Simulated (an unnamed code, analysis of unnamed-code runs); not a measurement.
# Al_i (6-fold void) (0) in a 54-atom cell of AlN (F-43m), part 2 of 2

How does the lattice of AlN (F-43m) respond to Al_i (6-fold void) at charge 0, and which states lie at the filling edge? The model is a cell of 54 host atoms with 1 Al put in.

unnamed code; plane-wave PAW DFT, PBE; relaxation and single points of a defect supercell.

So far: Starting point; Relaxation, PBE.

### 2. Relaxation, PBE (continued)

Level of this step: plane-wave PAW DFT, PBE; relaxation of all atoms of a defect supercell; PAW set soft_1 (unnamed code).

Relaxation path (22 of 26):

```
step  energy less that of the first step (eV)  largest force component (eV/Å)
   1                                   0.0000                         15.9375
   2                                  -6.7780                          7.1618
   3                                  -9.3330                          1.3484
   5                                 -10.2851                          0.5425
   6                                 -10.6659                          0.3807
   7                                 -10.8228                          0.8503
   8                                 -10.8548                          0.6188
   9                                 -10.9376                          0.2175
  11                                 -10.9679                          0.1922
  12                                 -11.0042                          0.2430
  13                                 -11.0508                          0.2359
  14                                 -10.7831                          1.5221
  15                                 -11.0977                          0.2943
  16                                 -11.1196                          0.2293
  18                                 -11.0877                          1.0932
  19                                 -11.2406                          0.3889
  20                                 -11.2914                          0.3537
  21                                 -11.1496                          0.7291
  22                                 -11.3210                          0.0883
  24                                 -11.3235                          0.0179
  25                                 -11.3236                          0.0104
  26                                 -11.3237                          0.0042
```

Relaxation steps 14, 18, 21, 23 were tried and not accepted.

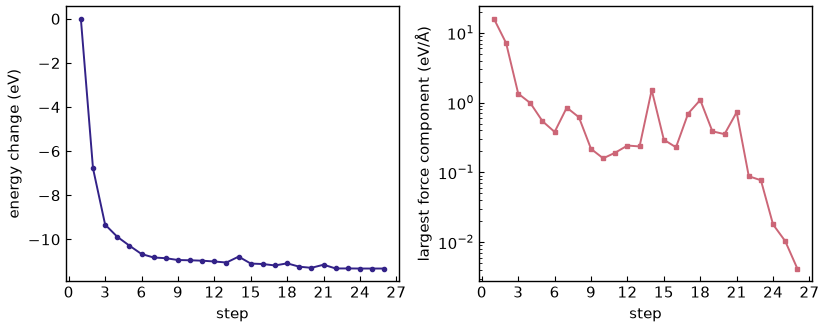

Energy and largest force along the relaxation.

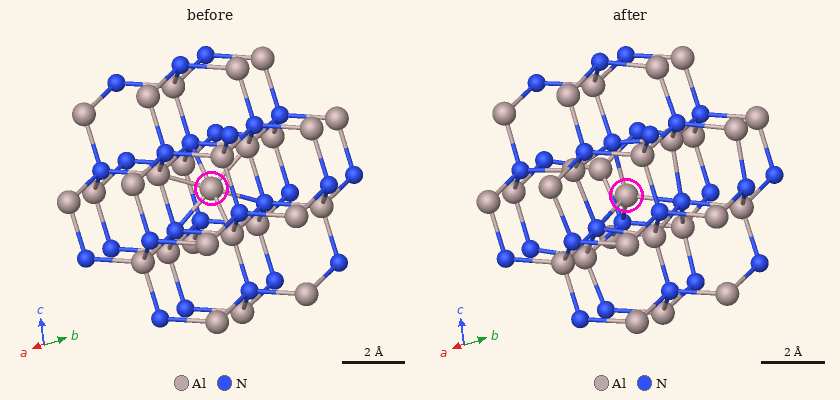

Before and after: the atoms that start within 5 Å of the centre. Al55, which moves most, is ringed if it is among them.

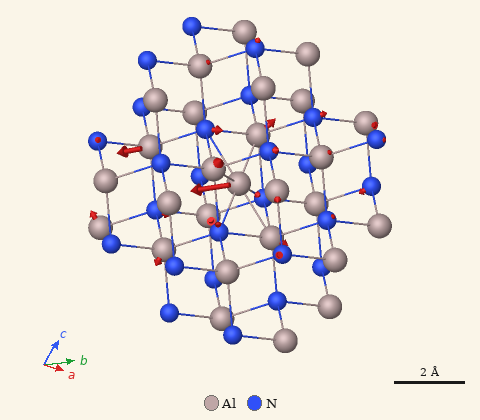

Displacements in the relaxation from the typed sites near the centre, exaggerated, the mean shift taken out; the longest in the cell stands for 0.94 Å.

The atoms that moved most (Å, from the sites as typed, ahead of the random displacement, the mean shift of all atoms taken out):

```
atom      dx      dy      dz  length
Al55  -0.483  -0.484  -0.643   0.939
Al39  -0.319  -0.318  -0.399   0.602
 Al3   0.071   0.281   0.047   0.294
Al45   0.279   0.069   0.051   0.292
 N40   0.096   0.095   0.200   0.242
Al37   0.067   0.067  -0.182   0.205
Al43   0.014  -0.191   0.048   0.198
 Al1  -0.188   0.006   0.041   0.192
```

The largest force component ends at 0.0042 eV/Å, within the tolerance of 0.01 eV/Å. The energy fell by 11.32 eV, counted from the randomly displaced start.

Neighbours of Al55 at the end:

```
atom  distance (Å)
 N40         1.790
 N38         1.803
 N44         1.854
  N2         1.855
Al45         2.418
 Al3         2.420
 Al1         2.460
Al43         2.463
 Al7         2.475
```

### 3. Single point

The relaxed structure is kept and the sampling changed to a 2×2×2 shifted mesh. This run also reports how far each state near the gap is spread, and the spin density at the nuclei.

The sampling is now a 2×2×2 shifted mesh.

The input, q0_M1.point/input.yaml:

```yaml
crystal:
  checkpoint: "../q0_M1.relax_smeared.run"
  host: checkpoint
basis:
  ecutwfc: 420
  xc_grid: 2
hamiltonian:
  xc: pbe
  pseudopotentials: { kind: paw, paw: { folder: soft_1 } }
kpoints:
  mp_grid: { grid: [2, 2, 2], shift: [0.5, 0.5, 0.5] }
magnetization:
  spin_polarized: true
  initial_magnetization: 1
  spin_locking: { lock_magnetization: hard }
scf:
  occupations: { method: fermi_dirac, width: 0.01 }
  max_iter: 60
output:
  forces: true
  eigenvalues: true
  charged_corrections:
    epsilon: 4.64
    static_epsilon: 8.51
    defect_position: [0.875, 0.208333, 0.208333]
  eigenstates: { localisation: true }
  populations: true
  efg: {}
checkpoint:
  read: "../q0_M1.relax_smeared.run"
  write: "../q0_M1.point.run"
  compress: false
  write_wavefunctions: false
  write_every: 100000
```

On the command line:

```sh
$ dft run input.yaml --threads 4 --pin off --max-ram 7536MiB --backend cpu --events-out ev --progress --plain --runs-dir out
```

Numbers of over 12 decimals in the logs are rounded to 6 here.

What it wrote:

```text
[...]
crystal.checkpoint: the structure is that of <dir>, a `relax` run, at its step 26: its result, under pbe at a charge of 0 e; 55 atoms read, 0 with a starting moment; crystal.structure_sha256 for this input is
[...]
Crystal: 55 atoms, lattice volume = 575.972 Å³
Basis set: ecut = 420 eV, 11191 PW (Γ), exchange–correlation on 128×128×128 points (8 copies of the dense FFT grid, shifted against one another)
Bands: 165, of which v1, the nominal top of the filled ones, is band 110 counted from 1 (109 counted from 0)
Symmetry: 1 space group operations
[...]
k-points: 4 of 8 (time reversal used)
[...]
Stability of the state it starts from, as read at its close in the collinear treatment: not read negative (Ritz values of 1 − χ₀K, real part plus size of imaginary part, from 1.1 to 2.1, by its mixing steps under no symmetry); [...]
Starting moments: Σ|m| = 1 μB on 55 of 55 sites; this step starts from the density that it was given
[...]
iter 1 solved again at ethr=2.58e-4 eV; its pass at ethr=3.10e-3 eV (dr2=5.66e-1 eV) is discarded
[...]
SCF iter  10: F=-25482.887611 eV  HF=-25482.887611 eV  |F-HF|=4.51e-10  |Δ(HF+E_count)|=   2.20e-9  Δρ=2.26e-7 (↑2.26e-7 ↓2.16e-7)  dr2=9.99e-10  dr2_m=3.39e-11  M=1.000 μB ∫|m|=1.062 μB  ethr=2.56e-12  ⟨swp⟩=2.1  Hψ=2229  notcnv=0
SCF 1 converged in 10 iterations: F = -25482.887611 eV  dr2 = 9.99e-10
[...]
SCF converged after 10 iterations
[...]
Magnetization: 1.0000 μB (110.0000 up, 109.0000 down)
Absolute magnetization: 1.0628 μB (∫|ρ↑−ρ↓|, with the PAW one-centre terms)
[...]
Per-site moments (μB) at R_I (Å): [(0.00320351, 0.751208), (0.00251127, 0.765225), (0.00271702, 0.750814), [... 52 left out ...]
Free energy (F): -25482.887611 eV
[...]
Internal energy: -25482.887168 eV  (E = F + TS)
E sigma→0 (E₀):  -25482.887389 eV
Entropy (-TS):   -0.000444 eV (-0.008 meV/atom)
Fermi energy:    10.908796 (↑ 10.981379, ↓ 10.447952) eV
[...]
--- Forces (eV/Å), atoms counted from 1 ---
  atom   1  Al    -0.05851738     0.01872710    -0.08569554
  atom   2  N     -0.12918797     0.21438971     0.23747850
  atom   3  Al    -0.07619041     0.06370770    -0.00770777
  [... 3 atoms left out ...]
  atom   7  Al    -0.06961038    -0.07026162     0.03198501
  atom   8  N      0.07342703     0.06545581    -0.00448388
  atom   9  Al     0.01769227     0.01822354    -0.02055037
  [... 28 atoms left out ...]
  atom  38  N     -0.20013827    -0.18589210    -0.17195975
  [... 1 atom left out ...]
  atom  40  N      0.06946179     0.04071672    -0.40316252
  [... 3 atoms left out ...]
  atom  44  N      0.21001457    -0.09439882     0.20990107
  atom  45  Al     0.05390006    -0.07680005     0.00332754
  [... 9 atoms left out ...]
  atom  55  Al     0.00262271     0.00779362    -0.11554291
  max |Σ_I F_I| component: 1.30e-5 eV/Å
--- PAW observables at the nuclei: V_zz in 10²¹ V/m², potentials from the cell's mean, atoms counted from 1 ---
  [... 2 lines on atoms farther from the defect left out ...]
  atom   2  N  V_zz =    +0.682837   η = 0.6033   by run symmetry: allowed
            electrostatic potential = -515.539808 V   contact ρ = 1415.272957 e/Å³   contact ρ_s (e/Å³): all electrons +0.345286, valence +0.338456
  atom   3  Al V_zz =    -4.124233   η = 0.9249   by run symmetry: allowed
[...]
atom   7  Al V_zz =    -3.637965   η = 0.9946   by run symmetry: allowed
[...]
atom   8  N  V_zz =    +0.573852   η = 0.4549   by run symmetry: allowed
[...]
atom   9  Al V_zz =    +0.423854   η = 0.0444   by run symmetry: allowed
[...]
atom  38  N  V_zz =    +0.316761   η = 0.9041   by run symmetry: allowed
[...]
atom  40  N  V_zz =    -1.106585   η = 0.1110   by run symmetry: allowed
[...]
atom  44  N  V_zz =    +0.691676   η = 0.6534   by run symmetry: allowed
[...]
atom  45  Al V_zz =    -4.069765   η = 0.9241   by run symmetry: allowed
[...]
atom  55  Al V_zz =    -2.336319   η = 0.3371   by run symmetry: allowed
[...]
--- Band table (eV; the first three rows and the last of 8) ---
[...]
[... further k-points left out ...]
--- Löwdin populations: 55 sites ---
  site symbol       q [e]    m [muB]
     0     Al      1.9427     0.0325
     1      N      5.9601     0.0076
     2     Al      1.9419     0.0292
  [... 3 atoms left out ...]
     6     Al      1.9415     0.0198
     7      N      6.0066     0.0032
     8     Al      1.9372     0.0200
  [... 28 atoms left out ...]
    37      N      5.9738     0.0162
  [... 1 atom left out ...]
    39      N      5.9642     0.0099
  [... 3 atoms left out ...]
    43      N      5.9628     0.0115
    44     Al      1.9426     0.0287
  [... 9 atoms left out ...]
    54     Al      2.0435     0.0347
  spilling = 0.008701 (of n_electrons = 219.000000)
```

It took 27 s on 4 threads of Intel Xeon 6975P-C (Granite Rapids), shared host; peak memory 2.3 GiB; 1.7 min of CPU time.

Under PBE at a 2×2×2 shifted mesh the largest force component on this structure is 0.40 eV/Å, so it isn't at rest in these settings.

From eigenstates.tsv, first k-point; energies on the run's zero. The participation number counts the atoms that a state is spread over, of 55; bands count from 0.

```
spin  band  energy (eV)  occupation  participation  largest share on  share
down   103        6.668        1.00           19.6               N42   0.10
down   104        6.700        1.00           20.8               N22   0.12
down   105        6.702        1.00           17.9               N52   0.14
down   106        6.967        1.00           14.5               N42   0.12
down   107        7.006        1.00           15.3               N34   0.12
down   108       10.028        1.00           12.9              Al39   0.19
down   109       11.163        0.00           44.8              Al19   0.04
down   110       11.195        0.00           45.6              Al43   0.04
down   111       11.393        0.00           46.4               Al1   0.04
down   112       11.697        0.00           49.0              Al39   0.03
down   113       11.868        0.00           42.0               Al7   0.05
  up   104        6.690        1.00           13.4               N40   0.19
  up   105        6.695        1.00           24.8               N36   0.09
  up   106        6.959        1.00           14.5               N42   0.12
  up   107        6.999        1.00           15.3               N34   0.12
  up   108        9.912        1.00           12.8              Al39   0.19
  up   109       10.941        0.98           38.7              Al49   0.06
  up   110       11.022        0.02           43.6              Al19   0.05
  up   111       11.250        0.00           46.4              Al43   0.04
  up   112       11.568        0.00           49.0               Al3   0.03
  up   113       11.703        0.00           41.7               Al7   0.05
  up   114       11.904        0.00           44.0               Al3   0.04
```

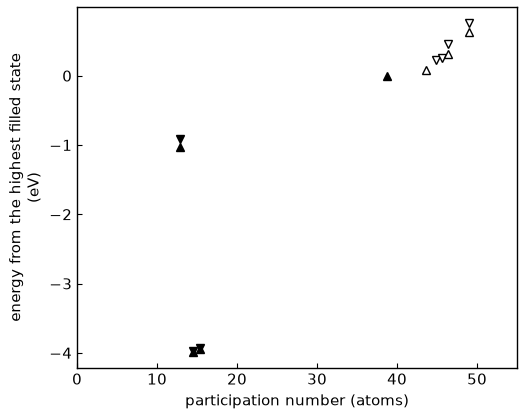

States next to the filling edge at the first k-point: energy against spread. Filled marks are occupied, open marks empty; triangles up and down are the spins.

Löwdin populations of the atoms near the centre, and their excess over far atoms of the same element, which can also hold differences between inequivalent host sites (the log counts sites from 0):

```
atom  distance from the centre (Å)  electrons  excess
Al55                          0.94      2.043   0.062
 N44                          1.72      5.963  -0.034
 N40                          1.72      5.964  -0.032
  N2                          1.72      5.960  -0.036
 Al7                          1.97      1.942  -0.040
Al45                          2.05      1.943  -0.039
 Al3                          2.06      1.942  -0.040
 N38                          2.72      5.974  -0.023
```

The atoms' spheres hold 0.16 of the 1 μB, none over 0.01 μB.

Isotropic hyperfine couplings from the contact spin densities (Fermi contact term with core polarisation, no dipolar part), the largest:

```
atom  isotope  distance from the centre (Å)  contact spin density (e/Å³)  A (MHz)
Al49     27Al                          3.60                        0.186     32.2
Al19     27Al                          3.60                        0.143     24.6
 N44      14N                          1.72                        0.477     22.9
Al55     27Al                          0.94                        0.127     22.0
Al41     27Al                          3.63                        0.113     19.5
Al39     27Al                          3.39                        0.109     18.9
Al37     27Al                          4.80                        0.104     18.0
  N2      14N                          1.72                        0.345     16.5
Al43     27Al                          3.03                       0.0955     16.5
 N40      14N                          1.72                        0.323     15.5
```

From the caveats of place-levels on the PBE run of this state at a 2×2×2 shifted mesh, each cut to its opening words:

- charge 0 (1 μB): a band-filling correction moves a carrier to the host's band edge, which changes its energy by -0.105 eV
- charge 0 (1 μB): its alignment with the host at atomic sites is doubtful: the mean over the far sites moves by -0.1348 eV from their farther parts to their nearer, more than [...]
- charge 0 (1 μB): the far atoms show a dipole or second moment of the defect's charge, for which the correction takes or leaves out 0.692 eV: further moments aren't read, and [...]
- charge 0 (1 μB): its displacements don't fall off away from the defect: farther atoms stand 0.038 Å off the host's places
- charge 0 (1 μB): its moments are held at its close (magnetization.spin_locking), by a field of 0.052 eV a Bohr magneton, and its energy and levels are of the state that this [...]

### 4. Outcome

| Item | Value |
| --- | --- |
| charge | 0 |
| total moment | 1.00 μB, locked in the input |
| energy gained in the first finished relaxation of this state as set up | 11.32 eV, from the start as set up |
| largest displacement from the places given at the start | 0.94 Å |
| neighbours of Al55 | N 1.79, N 1.80, N 1.85, N 1.86, Al 2.42, Al 2.42, Al 2.46, Al 2.46, Al 2.47 Å |
| states at the filling edge | highest filled above lowest empty |

What this shows: At charge 0 the cell relaxes by 11.32 eV from its start (a figure that depends in part on that start) in its first finished relaxation; after the last one (PBE) atoms stand up to 0.94 Å from the places given at the start. place-levels (PBE) holds charge 0 at 1 μB, and puts (+1/0) at 3.73 eV (with band filling) above the valence top, with a gap of 3.31 eV. The energy fell by 11.324 eV from the randomly displaced start; against the sites as typed, Al55 ends farthest off, by 0.94 Å, once the mean shift is taken out. Al55 ends 0.94 Å from where it was put, so the defect's name tells the start alone. Under PBE at a 2×2×2 shifted mesh, the highest filled level lies above the lowest empty one, over k-points or spin channels, under a smearing of 0.01 eV. Under PBE at a 2×2×2 shifted mesh, the place-levels run that reads this state adds a band-filling term of -0.10 eV, which it does where it finds carriers beyond a band edge of the host. Under PBE the spin or a carrier reads as spread out; as far as it is, those hyperfine couplings shrink as the cell grows and aren't those of a centre alone. What this leaves open: PBE makes the gap too small and tends to spread out bound carriers; force components of up to 0.40 eV/Å remain in a run at the final settings.

[Logs are printed without paths, hosts, clocks, repeated set-up lines and the standing remarks that a program may print on its own settings, such as how far it seeks lower states.]

[Hosts, paths, dates, database ids (printed as entryN), source tags and the programs' standing remarks are cut or masked in the printed files.]

[A defect's name tells the site on which it was built; relaxed atoms can leave that site.]

[For some hosts the program warned that the k-mesh of the response run may be too coarse for force constants and the static dielectric constant; such warnings are not shown here.]
